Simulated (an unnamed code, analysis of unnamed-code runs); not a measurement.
# Sn_Ca in CaO (Fm-3m), charge 0, part 2 of 2

Wanted: the geometry of Sn_Ca at charge 0 in CaO (Fm-3m), and the states that it brings. We take a cell of 64 host atoms with 1 Ca taken out and 1 Sn put in.

unnamed code; plane-wave PAW DFT, LDA; relaxation and single points of a defect supercell.

So far: The starting structure; Relaxation, LDA.

### 3. Single point on the relaxed structure

Level of this step: plane-wave PAW DFT, LDA; single point of a neutral defect supercell on the structure relaxed with LDA (unnamed code).

Defect states can disperse in a cell of this size, so the energy is taken again at a 2×2×2 shifted mesh, on the relaxed structure. This run also reports how far each state near the gap is spread.

The sampling is now a 2×2×2 shifted mesh.

The input, q0.point/input.yaml:

```yaml
crystal:
  checkpoint: "../q0.relax_smeared.run"
  host: checkpoint
basis:
  ecutwfc: 420
  xc_grid: 2
hamiltonian:
  xc: lda
kpoints:
  mp_grid: { grid: [2, 2, 2], shift: [0.5, 0.5, 0.5] }
scf:
  occupations: { method: fermi_dirac, width: 0.01 }
  max_iter: 100
output:
  forces: true
  eigenvalues: true
  charged_corrections:
    epsilon: 3.86
    static_epsilon: 15.75
    defect_position: [0.5, 0.5, 0.5]
  eigenstates: { localisation: true }
  populations: true
  band_densities: [{ bands: [v1, v1] }, { bands: [c1, c1] }]
  write_density: true
  write_potential: true
  volumetric_format: npy
checkpoint:
  write: "../q0.point.run"
  compress: false
  write_wavefunctions: false
  write_every: 100000
```

Launch:

```console
dft run input.yaml --threads 8 --pin off --max-ram 14131MiB --backend cpu --events-out ev --progress --plain --runs-dir out
```

Numbers of over 12 decimals in the logs are rounded to 6 here.

Output:

```text
[...]
crystal.checkpoint: the structure is that of <dir>, a `relax` run, at its step 5: its result, under lda at a charge of 0 e; 64 atoms read, 0 with a starting moment; no density is read with it (checkpoint.read); crystal.structure_sha256 for this input is
[...]
Crystal: 64 atoms, lattice volume = 834.786 Å³
Basis set: ecut = 420 eV, 16279 PW (Γ), exchange–correlation on 128×128×128 points (8 copies of the dense FFT grid, shifted against one another)
Bands: 322, of which v1, the nominal top of the filled ones, is band 258 counted from 1 (257 counted from 0)
Symmetry: 1 space group operations
[...]
k-points: 4 of 8 (time reversal used)
[...]
SCF iter   1: F=—  HF=-78715.311079 eV  |F-HF|=—  |Δ(HF+E_count)|=         —  Δρ=1.78e-2  dr2=2.59e0  ethr=1.77e-3  ⟨swp⟩=7.8  Hψ=5664  notcnv=0  defer=127
[...]
SCF iter   8: F=-78714.668177 eV  HF=-78714.668177 eV  |F-HF|=3.41e-8  |Δ(HF+E_count)|=   9.12e-8  Δρ=3.29e-6  dr2=6.64e-8  ethr=1.94e-11  ⟨swp⟩=21.2  Hψ=11976  notcnv=0
SCF 1 converged in 8 iterations: F = -78714.668177 eV  dr2 = 6.64e-8
[...]
SCF converged after 8 iterations
Free energy (F): -78714.668177 eV
[...]
Internal energy: -78714.668177 eV  (E = F + TS)
E sigma→0 (E₀):  -78714.668177 eV
Fermi energy:    10.957070 eV
[...]
--- Forces (eV/Å), atoms counted from 1 ---
  atom   1  Ca     0.00044384     0.00021996     0.00025064
  atom   2  Ca    -0.00024909    -0.00034476    -0.00041299
  [... 28 atoms left out ...]
  atom  31  O      0.18701278     0.00105301     0.00014431
  [... 14 atoms left out ...]
  atom  46  O      0.00072113     0.18232264    -0.00067770
  [... 6 atoms left out ...]
  atom  53  O     -0.00027134    -0.00095047     0.18249159
  [... 3 atoms left out ...]
  atom  57  Sn     0.00062057     0.00143155    -0.00089637
  atom  58  Ca     0.00026922     0.02252259     0.02156775
  atom  59  Ca     0.02078795    -0.00068933     0.02070771
  atom  60  Ca     0.01955846     0.02022868     0.00069699
  atom  61  O      0.00122350     0.00012491    -0.18782148
  atom  62  O     -0.00002479    -0.18762772    -0.00112669
  atom  63  O     -0.18246396    -0.00069620    -0.00179000
  [... 1 atom left out ...]
  max |Σ_I F_I| component: 2.20e-6 eV/Å
--- Band table (eV) ---
[...]
[... further k-points left out ...]
--- Löwdin populations: 64 sites ---
  site symbol       q [e]
     0     Ca      8.3560
     1     Ca      8.3562
  [... 28 atoms left out ...]
    30      O      7.1979
  [... 14 atoms left out ...]
    45      O      7.1966
  [... 6 atoms left out ...]
    52      O      7.1968
  [... 3 atoms left out ...]
    56     Sn     13.4643
    57     Ca      8.3525
    58     Ca      8.3524
    59     Ca      8.3525
    60      O      7.1980
    61      O      7.1982
    62      O      7.1969
  [... 1 atom left out ...]
  spilling = 0.019932 (of n_electrons = 516.000000)
--- Band densities, each state counted as filled ---
  window                                       electrons  max residual (eV)  cut levels
  bands: [v1, v1]                               2.000000             2.9e-9           0
  bands: [c1, c1]                               2.000000             1.4e-4           0
```

It took 56 s on 8 threads of Arm Neoverse V1, shared host; peak memory 4.6 GiB; 7.1 min of CPU time.

Reading the cycles: dr2 is the Hartree energy of the density residual (eV), the measure of convergence; HF is the Harris–Foulkes estimate of the energy, which meets the free energy F at convergence.

Under LDA at a 2×2×2 shifted mesh the largest force component on this structure is 0.19 eV/Å, so it isn't at rest in these settings.

States next to the filling edge at the first k-point, on the run's own zero (eigenstates.tsv). The participation number counts the atoms that a state is spread over, of 64; bands count from 0.

```csv
spin,band,energy (eV),occupation,participation,largest share on,share
both,252,7.683,2.00,32.9,O8,0.05
both,253,7.683,2.00,32.9,O8,0.05
both,254,7.703,2.00,29.1,O45,0.05
both,255,7.863,2.00,33.7,O7,0.05
both,256,7.863,2.00,33.7,O13,0.04
both,257,9.762,2.00,7.3,Sn57,0.27
both,258,12.156,0.00,56.9,Ca26,0.02
both,259,12.171,0.00,55.7,Ca1,0.03
both,260,12.171,0.00,55.7,Ca1,0.03
both,261,12.643,0.00,55.1,Sn57,0.04
both,262,12.719,0.00,54.8,Ca20,0.03
```

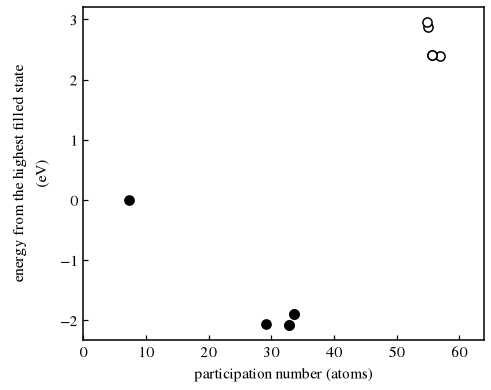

States next to the filling edge at the first k-point: energy against spread. Filled marks are occupied, open marks empty.

Under LDA at the first k-point of a 2×2×2 shifted mesh, the highest filled state is spread over 7 of 64 atoms, and the lowest empty one, 2.39 eV above it, is spread over 57 of 64 atoms.

Löwdin populations of the atoms near the centre, and their excess over far atoms of the same element, which can also hold differences between inequivalent host sites (the log counts sites from 0):

```csv
atom,distance from the centre (Å),electrons,excess
Sn57,0.00,13.464,-
O63,2.46,7.197,-0.114
O46,2.46,7.197,-0.115
O53,2.46,7.197,-0.115
O61,2.46,7.198,-0.113
O62,2.46,7.198,-0.113
O31,2.46,7.198,-0.113
Ca58,3.34,8.352,-0.004
```

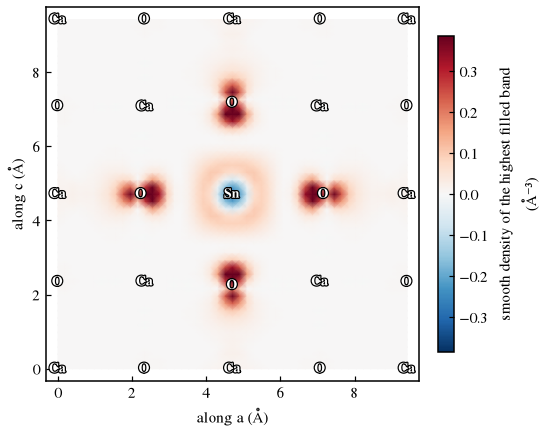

Smooth density of the highest filled band in the ac plane at fractional y = 0.500, through the centre, with atoms of Ca and O and Sn within 0.45 Å of it.

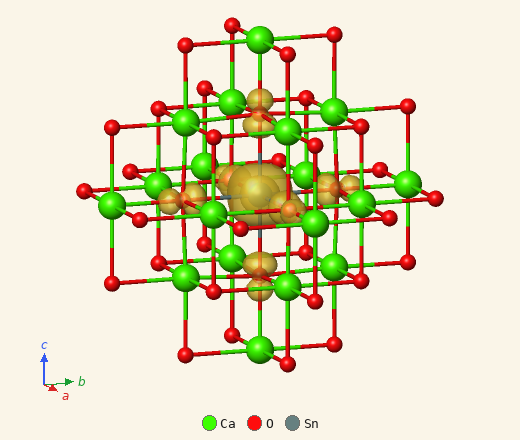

Surfaces of smooth density of the highest filled band = ±0.069 Å⁻³, which hold about 50 % of the integral of its size. The two colours are the two signs. Atoms within 5.5 Å of the centre are drawn.

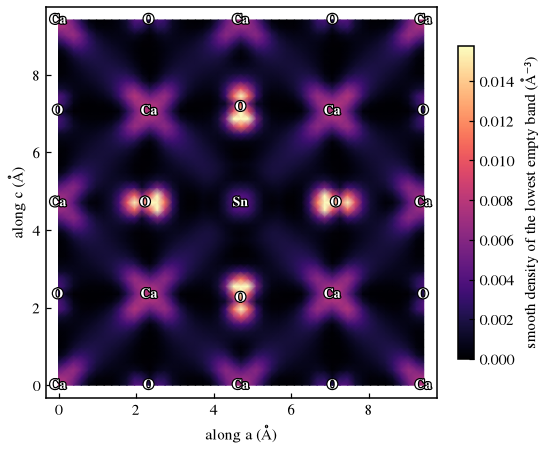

Smooth density of the lowest empty band in the ac plane at fractional y = 0.500, through the centre, with atoms of Ca and O and Sn within 0.45 Å of it.

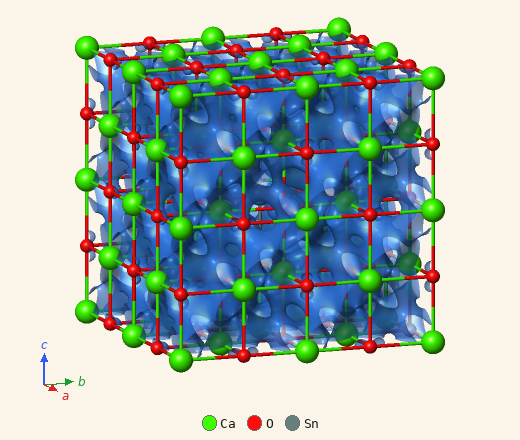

Surface of smooth density of the lowest empty band = 0.0023 Å⁻³, which holds about 70 % of the integral of its size.

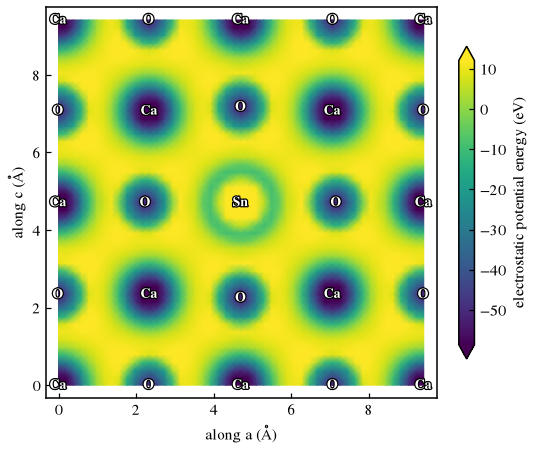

Electrostatic potential energy in the ac plane at fractional y = 0.500, through the centre, with atoms of Ca and O and Sn within 0.45 Å of it. With pseudopotentials it is smooth inside the atoms' cores, unlike the true potential.

### 4. Summary of results

```yaml
charge: 0
total_moment: none, the run has no spin polarisation
energy_gained_in_the_first_finished_relaxation_of_this_state_as_set_up: 1.19 eV, from the randomly displaced start
largest_displacement_from_the_ideal_sites: 0.11 Å
neighbours_of_sn57: O 2.46, O 2.46, O 2.46, O 2.46, O 2.46, O 2.46 Å
move_of_sn57_off_its_site: 0.00 Å
highest_filled_state_at_the_first_k_point: spread over 7 of 64 atoms
lowest_empty_state_at_the_first_k_point: 2.39 eV above it, spread over 57 of 64 atoms
```

In words: At charge 0 the cell relaxes by 1.19 eV from its start (a figure that depends in part on that start) in its first finished relaxation; after the last one (LDA) atoms stand up to 0.11 Å from the ideal sites; at the first k-point the highest filled state is spread over 7 of 64 atoms and the lowest empty one lies 2.39 eV above it. place-levels (LDA) holds charge 0 at 0 μB, and puts (+1/0) at 1.91 eV above the valence top, with a gap of 3.45 eV. The energy fell by 1.193 eV from the randomly displaced start; against the sites as typed, O62 ends farthest off, by 0.11 Å, once the mean shift is taken out. Keep in mind: LDA makes the gap too small and tends to spread out bound carriers; spin–orbit coupling, which can matter with heavy atoms, is left out; force components of up to 0.19 eV/Å remain in a run at the final settings.

[Logs are printed without paths, hosts, clocks, repeated set-up lines and the standing remarks that a program may print on its own settings, such as how far it seeks lower states.]

[Hosts, paths, dates, database ids (printed as entryN), source tags and the programs' standing remarks are cut or masked in the printed files.]

[A defect's name tells the site on which it was built; relaxed atoms can leave that site.]

[For some hosts the program warned that the k-mesh of the response run may be too coarse for force constants and the static dielectric constant; such warnings are not shown here.]
